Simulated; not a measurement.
Single-point calculation, with input and output: Ti$_{27}$N$_{26}$Cl (part 1 of 3)

- system: Ti$_{27}$N$_{26}$Cl (defect cell, 54 atoms in the cell)
- method: DFT PBE, scalar-relativistic, plane waves, PAW, spin-polarised

The structure derives from an entry of the Crystallography Open Database.

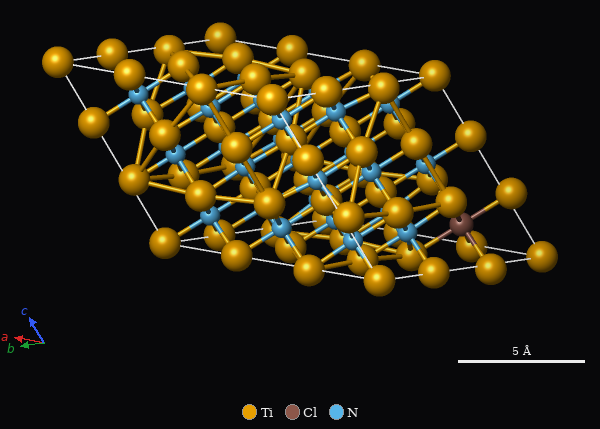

Figure 1. The input geometry (ball-and-stick view of the cell of the calculation, seen at an oblique angle). An atom can appear more than once, as a periodic image.

### Input
```yaml
crystal:
  lattice:
    - [0.0, 6.357, 6.357]
    - [6.357, 0.0, 6.357]
    - [6.357, 6.357, 0.0]
  atoms:
    - { symbol: Ti, position: [-1.79108e-05, 0.0006347354, 0.0006157806] }
    - { symbol: Ti, position: [-0.0185127335, -0.0178488144, 0.351864091], spin: 0.2 }
    - { symbol: Ti, position: [-2.02518e-05, 0.0006293017, 0.6661474205] }
    - { symbol: Ti, position: [-0.0185060157, 0.3518893577, -0.0178689125], spin: 0.2 }
    - { symbol: Ti, position: [-0.0185131475, 0.3518764842, 0.3518713301], spin: 0.2 }
    - { symbol: Ti, position: [0.0019035257, 0.3314776898, 0.6670020633] }
    - { symbol: Ti, position: [-1.4733e-05, 0.6661756321, 0.0006070339] }
    - { symbol: Ti, position: [0.0019069938, 0.6670157804, 0.3314550833] }
    - { symbol: Ti, position: [0.0019114231, 0.6670104231, 0.66699388] }
    - { symbol: Ti, position: [0.3512341968, -0.017849485, -0.0178760459], spin: 0.2 }
    - { symbol: Ti, position: [0.3512317409, -0.0178497754, 0.3518704375], spin: 0.2 }
    - { symbol: Ti, position: [0.3308142232, 0.0025524586, 0.6670057788] }
    - { symbol: Ti, position: [0.3512204957, 0.3518937364, -0.0178649977], spin: 0.2 }
    - { symbol: Ti, position: [0.3327481811, 0.3334008846, 0.3333837114] }
    - { symbol: Ti, position: [0.3327483596, 0.3333975254, 0.66783927] }
    - { symbol: Ti, position: [0.3308372782, 0.6670089994, 0.002542268] }
    - { symbol: Ti, position: [0.3327453813, 0.6678730055, 0.3333784816] }
    - { symbol: Ti, position: [0.3308223146, 0.6670177076, 0.6669970283] }
    - { symbol: Ti, position: [0.6655070652, 0.0006390724, 0.0006147453] }
    - { symbol: Ti, position: [0.6663572241, 0.0025633013, 0.3314611556] }
    - { symbol: Ti, position: [0.6663563738, 0.0025691757, 0.6669956894] }
    - { symbol: Ti, position: [0.6663547297, 0.3314791926, 0.0025401122] }
    - { symbol: Ti, position: [0.6671963952, 0.3334099948, 0.3333779229] }
    - { symbol: Ti, position: [0.6663560927, 0.3314743174, 0.6670045652] }
    - { symbol: Ti, position: [0.6663640704, 0.6670289071, 0.002531125] }
    - { symbol: Ti, position: [0.6663638232, 0.6670208058, 0.3314497026] }
    - { symbol: Ti, position: [0.6663571432, 0.6670192613, 0.6670004612] }
    - { symbol: Cl, position: [0.1663672679, 0.1670138682, 0.1669951081], spin: 0.2 }
    - { symbol: "N", position: [0.1663573258, 0.1670207413, 0.4999740558] }
    - { symbol: "N", position: [0.1663658766, 0.1670175761, 0.834022096] }
    - { symbol: "N", position: [0.1663593701, 0.4999951861, 0.167000203] }
    - { symbol: "N", position: [0.1676009792, 0.4999395653, 0.4999176965] }
    - { symbol: "N", position: [0.1663684658, 0.499995821, 0.8340175633] }
    - { symbol: "N", position: [0.1663637226, 0.8340403059, 0.1669939515] }
    - { symbol: "N", position: [0.1663568262, 0.8340450382, 0.499971941] }
    - { symbol: "N", position: [0.1651317239, 0.8340946999, 0.8340760694] }
    - { symbol: "N", position: [0.4993381857, 0.1670146198, 0.1670024805] }
    - { symbol: "N", position: [0.499283833, 0.1682485874, 0.4999226043] }
    - { symbol: "N", position: [0.4993350592, 0.1670213337, 0.8340231843] }
    - { symbol: "N", position: [0.4992842496, 0.4999438315, 0.1682275913] }
    - { symbol: "N", position: [0.4992837158, 0.4999415155, 0.4999178543] }
    - { symbol: "N", position: [0.504095165, 0.504749385, 0.8292621301] }
    - { symbol: "N", position: [0.4993385385, 0.8340439448, 0.166998682] }
    - { symbol: "N", position: [0.5040997662, 0.8292815617, 0.5047309213] }
    - { symbol: "N", position: [0.5040932728, 0.8292903492, 0.8292658707] }
    - { symbol: "N", position: [0.8333832271, 0.1670238545, 0.1669925073] }
    - { symbol: "N", position: [0.8333817489, 0.1670198694, 0.4999722991] }
    - { symbol: "N", position: [0.8334423816, 0.1657818551, 0.8340771902] }
    - { symbol: "N", position: [0.8333865567, 0.4999965776, 0.1669930082] }
    - { symbol: "N", position: [0.8286235217, 0.5047536215, 0.5047364828] }
    - { symbol: "N", position: [0.8286276287, 0.5047505672, 0.829267636] }
    - { symbol: "N", position: [0.8334443416, 0.8340983343, 0.1657582398] }
    - { symbol: "N", position: [0.8286263294, 0.8292827348, 0.5047357706] }
    - { symbol: "N", position: [0.8334392258, 0.8340944948, 0.8340762532] }
magnetization:
  spin_polarized: true
basis:
  ecutwfc: 420
  fft_grid_basis: typed
kpoints:
  mp_grid: { grid: [2, 2, 2] }
hamiltonian:
  xc: pbe
  pseudopotentials: { kind: paw }
scf:
  occupations: { method: gaussian, width: 0.05 }
output:
  forces: true
  stress: false
  eigenvalues: true
  bader: true
  write_density: true
  volumetric_format: npy
  populations: true
```

Launch command:
```bash
dft run input.yaml --threads 8 --pin off --max-ram 16384MiB --backend cpu --events-out ev --progress --plain --runs-dir out
```

### The program's output
```
Warning: at least one further symmetry operation maps every atom of the structure, as the run holds it, onto an atom to within 2.00e-5 (fractional), and is not used: no operation is sought that the atoms, as the run holds them, miss by more than 2.00e-5, twice crystal.symmetry.tolerance (1.0e-5). The run uses 1 unitary operations. The run imposes no operation that its atoms and lattice do not hold. Figures that only the operations left out would make equal are not made equal, and some can differ by far more than the structure misses those operations by: interpolated phonon frequencies and what the tetrahedron methods give by atom among them (crystal.symmetry.tolerance lists what is known). If the more symmetric structure is meant (of a frozen-density pass: in the run whose state it reads), write the positions to more decimals or symmetrise them. If the atoms are displaced on purpose, the operation is rightly left out
Warning: 4 further operations each map every atom onto an atom to within the bar at which the run's group was sought, crystal.symmetry.tolerance = 1.0e-5 (fractional) or twice it, and were not used: together with those that the run uses (1 unitary) they do not form a group (the best of them misses by 1.76e-5). An atom lies off a symmetric position by an amount comparable with the tolerance. The run imposes no operation that its atoms and lattice do not hold. Figures that only the operations left out would make equal are not made equal, and some can differ by far more than the structure misses those operations by: interpolated phonon frequencies and what the tetrahedron methods give by atom among them (crystal.symmetry.tolerance lists what is known). The run uses more k-points than the symmetric structure would need; if that structure is meant (of a frozen-density pass: in the run whose state it reads), write the positions to more decimals or symmetrise them, or raise the tolerance and check the reported number of operations
Engine: dft, aarch64-unknown-linux-gnu
Pseudopotentials: kind: paw
Pseudopotential: Ti, paw, valence charge 12, recommended cutoff 420 eV (normal), Ti.paw
Pseudopotential: Cl, paw, valence charge 7, recommended cutoff 420 eV (normal), Cl.paw
Pseudopotential: N, paw, valence charge 5, recommended cutoff 420 eV (normal), N.paw
Functional definition: PBE
  parameter kappa = 0.804
  parameter beta = 0.06672455060314922
  exchange = pbe_x(kappa = kappa, mu = beta*pi^2/3)
  correlation = pbe_c(beta = beta)
Crystal: 54 atoms, lattice volume = 513.791 Å³
Basis set: ecut = 420 eV, 9985 PW (Γ), exchange–correlation on 128×128×128 points (8 copies of the dense FFT grid, shifted against one another)
Bands: 286, of which v1, the nominal top of the filled ones, is band 231 counted from 1 (230 counted from 0)
Symmetry: 1 space group operations
Space group: P1 (ITA 1), of the structure as read, at distance tolerance 8.0e-5 Å
Magnetic group: BNS 1.1 (UNI 1), of the structure as read, at distance tolerance 8.0e-5 Å
k-points: 8
Non-local potential: Ti, projectors of the file, l = 0: 3, l = 1: 2, l = 2: 3, l = 3: 1
Non-local potential: Cl, projectors of the file, l = 0: 2, l = 1: 2, l = 2: 2
Non-local potential: N, projectors of the file, l = 0: 2, l = 1: 2, l = 2: 1
PAW form: soft (Blöchl's): semilocal exchange-correlation on the pseudo side does not see the compensation charge
PAW one-centre angular grid: Ti, 590 points (default); XC on 64 Gauss nodes
PAW one-centre angular grid: Cl, 110 points (default); XC on 64 Gauss nodes
PAW one-centre angular grid: N, 110 points (default); XC on 64 Gauss nodes
Initial density: superposition of atomic densities (chi_scale 0.1, normalization cell, long waves kept (reshape's long-wave potential 0.09 eV rms))
Starting moments: Σ|m| = 1.4 μB on 7 of 54 sites
Initial wavefunctions: pseudopotential atomic-orbital guess
Functional: x = pbe(κ = 0.804, μ = 0.2195149727645171), c = pbe(β = 0.06672455060314922)
SCF iter   1: F=—  HF=-78660.065927 eV  |F-HF|=—  |Δ(HF+E_count)|=         —  Δρ=4.36e-2 (↑4.36e-2 ↓3.99e-2)  dr2=7.66e1  dr2_m=9.98e-2  M=0.093 μB ∫|m|=0.236 μB  β_m=0.30  ethr=3.10e-3  ⟨swp⟩=4.6  Hψ=16505  notcnv=0  defer=8
Mixer restart at iter 1: flushing history
preconditioner: auto → Kerker (q_TF=auto, 2.679 Å⁻¹)  [metal: Δε(μ)=0.008 eV  Ē_g=9.148 eV  σ=0.050 eV  W_gap=0.09  n_scr=168 (ndim 8)  ℏωp=25.6 eV  f_vac=0.000  D(μ)=32.15/eV (n_scr^D=330)]
spin=Collinear: Kerker preconditioning applied to the charge; magnetization (m = ρ↑ − ρ↓) channel mixes plain (no charge-response kernel on spin).
SCF iter   2: F=—  HF=-78648.792598 eV  |F-HF|=—  |Δ(HF+E_count)|=    1.13e1  Δρ=2.39e-2 (↑2.39e-2 ↓2.12e-2)  dr2=3.28e1  dr2_m=5.46e-2  M=0.080 μB ∫|m|=0.172 μB  β_m=0.44  ethr=3.10e-3  ⟨swp⟩=2.6  Hψ=7414  notcnv=0  defer=734
SCF iter   3: F=—  HF=-78642.919419 eV  |F-HF|=—  |Δ(HF+E_count)|=    5.87e0  Δρ=1.18e-2 (↑1.14e-2 ↓1.18e-2)  dr2=7.84e0  dr2_m=8.60e-3  M=0.043 μB ∫|m|=0.125 μB  β_m=0.62  ethr=3.10e-3  ⟨swp⟩=3.0  Hψ=7089  notcnv=0  defer=742
SCF iter   4: F=—  HF=-78643.500861 eV  |F-HF|=—  |Δ(HF+E_count)|=   5.81e-1  Δρ=6.32e-3 (↑6.32e-3 ↓6.32e-3)  dr2=1.60e0  dr2_m=7.76e-5  M=0.024 μB ∫|m|=0.053 μB  β_m=0.64  ethr=1.70e-3  ⟨swp⟩=2.1  Hψ=7018  notcnv=0  defer=754
SCF iter   5: F=—  HF=-78643.311774 eV  |F-HF|=—  |Δ(HF+E_count)|=   1.89e-1  Δρ=4.56e-3 (↑4.53e-3 ↓4.56e-3)  dr2=8.29e-1  dr2_m=1.17e-4  M=0.010 μB ∫|m|=0.033 μB  β_m=0.59  ethr=3.48e-4  ⟨swp⟩=2.5  Hψ=7006  notcnv=0  defer=742
SCF iter   6: F=—  HF=-78643.219325 eV  |F-HF|=—  |Δ(HF+E_count)|=   9.24e-2  Δρ=1.76e-3 (↑1.72e-3 ↓1.76e-3)  dr2=8.80e-2  dr2_m=1.10e-4  M=0.006 μB ∫|m|=0.027 μB  β_m=0.74  ethr=1.80e-4  ⟨swp⟩=2.1  Hψ=5680  notcnv=0  defer=742
SCF iter   7: F=—  HF=-78643.233996 eV  |F-HF|=—  |Δ(HF+E_count)|=   1.47e-2  Δρ=8.13e-4 (↑7.31e-4 ↓8.13e-4)  dr2=2.93e-2  dr2_m=1.78e-5  M=0.004 μB ∫|m|=0.014 μB  β_m=0.87  ethr=1.91e-5  ⟨swp⟩=2.0  Hψ=7312  notcnv=0  defer=742
SCF iter   8: F=—  HF=-78643.237437 eV  |F-HF|=—  |Δ(HF+E_count)|=   3.44e-3  Δρ=3.57e-4 (↑3.57e-4 ↓3.50e-4)  dr2=4.54e-3  dr2_m=1.76e-6  M=0.003 μB ∫|m|=0.007 μB  β_m=0.83  ethr=6.35e-6  ⟨swp⟩=2.0  Hψ=6124  notcnv=0  defer=742
SCF iter   9: F=—  HF=-78643.237061 eV  |F-HF|=—  |Δ(HF+E_count)|=   3.75e-4  Δρ=2.49e-4 (↑2.49e-4 ↓2.45e-4)  dr2=2.10e-3  dr2_m=1.43e-7  M=0.002 μB ∫|m|=0.003 μB  β_m=0.77  ethr=9.85e-7  ⟨swp⟩=2.0  Hψ=6349  notcnv=0  defer=742
SCF iter  10: F=—  HF=-78643.237246 eV  |F-HF|=—  |Δ(HF+E_count)|=   1.84e-4  Δρ=1.23e-4 (↑1.23e-4 ↓1.21e-4)  dr2=5.14e-4  dr2_m=6.30e-8  M=0.002 μB ∫|m|=0.002 μB  β_m=0.72  ethr=4.57e-7  ⟨swp⟩=2.0  Hψ=5803  notcnv=0  defer=742
SCF iter  11: F=—  HF=-78643.237273 eV  |F-HF|=—  |Δ(HF+E_count)|=   2.78e-5  Δρ=5.56e-5 (↑5.45e-5 ↓5.56e-5)  dr2=1.20e-4  dr2_m=4.37e-8  M=0.001 μB ∫|m|=0.002 μB  β_m=0.64  ethr=1.11e-7  ⟨swp⟩=2.0  Hψ=5986  notcnv=0  defer=742
SCF iter  12: F=—  HF=-78643.237270 eV  |F-HF|=—  |Δ(HF+E_count)|=   3.28e-6  Δρ=2.38e-5 (↑2.38e-5 ↓2.35e-5)  dr2=1.53e-5  dr2_m=1.30e-8  M=0.001 μB ∫|m|=0.001 μB  β_m=0.60  ethr=2.60e-8  ⟨swp⟩=2.0  Hψ=7852  notcnv=0  defer=742
SCF iter  13: F=—  HF=-78643.237252 eV  |F-HF|=—  |Δ(HF+E_count)|=   1.78e-5  Δρ=9.26e-6 (↑9.26e-6 ↓9.25e-6)  dr2=2.71e-6  dr2_m=6.52e-9  M=0.001 μB ∫|m|=0.001 μB  β_m=0.67  ethr=3.32e-9  ⟨swp⟩=2.0  Hψ=7852  notcnv=0  defer=742
SCF iter  14: F=—  HF=-78643.237253 eV  |F-HF|=—  |Δ(HF+E_count)|=   1.97e-7  Δρ=8.17e-6 (↑8.14e-6 ↓8.17e-6)  dr2=2.86e-6  dr2_m=3.02e-9  M=0.001 μB ∫|m|=0.001 μB  β_m=0.67  ethr=5.88e-10  ⟨swp⟩=2.0  Hψ=5810  notcnv=0  defer=742
SCF iter  15: F=—  HF=-78643.237252 eV  |F-HF|=—  |Δ(HF+E_count)|=   1.03e-7  Δρ=3.22e-6 (↑3.22e-6 ↓3.03e-6)  dr2=3.77e-7  dr2_m=1.83e-9  M=0.000 μB ∫|m|=0.001 μB  β_m=0.65  ethr=5.88e-10  ⟨swp⟩=2.0  Hψ=5614  notcnv=0  defer=742
SCF iter  16: F=—  HF=-78643.237252 eV  |F-HF|=—  |Δ(HF+E_count)|=   2.57e-8  Δρ=1.46e-6 (↑1.43e-6 ↓1.46e-6)  dr2=6.00e-8  dr2_m=8.14e-10  M=0.000 μB ∫|m|=0.000 μB  β_m=0.64  ethr=2.17e-11  ⟨swp⟩=11.6  Hψ=21252  notcnv=0
SCF iter  17: F=-78643.237252 eV  HF=-78643.237252 eV  |F-HF|=3.78e-8  |Δ(HF+E_count)|=   3.64e-9  Δρ=1.10e-6 (↑1.05e-6 ↓1.10e-6)  dr2=4.30e-8  dr2_m=3.75e-10  M=0.000 μB ∫|m|=0.000 μB  ethr=1.30e-11  ⟨swp⟩=3.0  Hψ=9783  notcnv=0
SCF 1 converged in 17 iterations: F = -78643.237252 eV  dr2 = 4.30e-8
  greatest PAW one-centre occupation: 0.999 electrons in one spin orbital (limit 2), on the Ti atom at site 26 (counted from 0), in its partial waves of l = 0
```

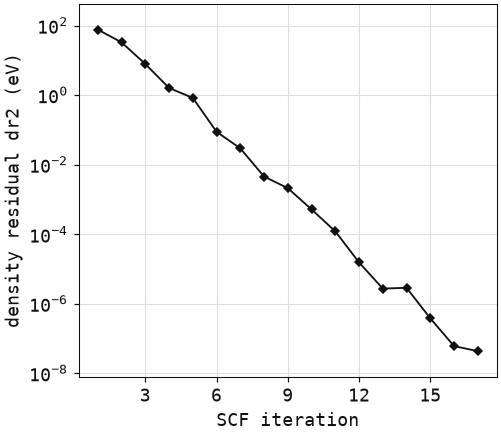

Figure 2. Convergence of the self-consistent field: density residual dr2 against the SCF iteration. The residual falls almost steadily, with no more than small rises.

Cost: the run behind this (54 atoms in its input) took 2.1 min on 8 threads of Arm Neoverse V2, with a peak memory of 6.1 GiB. The host was shared with other jobs. The program was a development build.
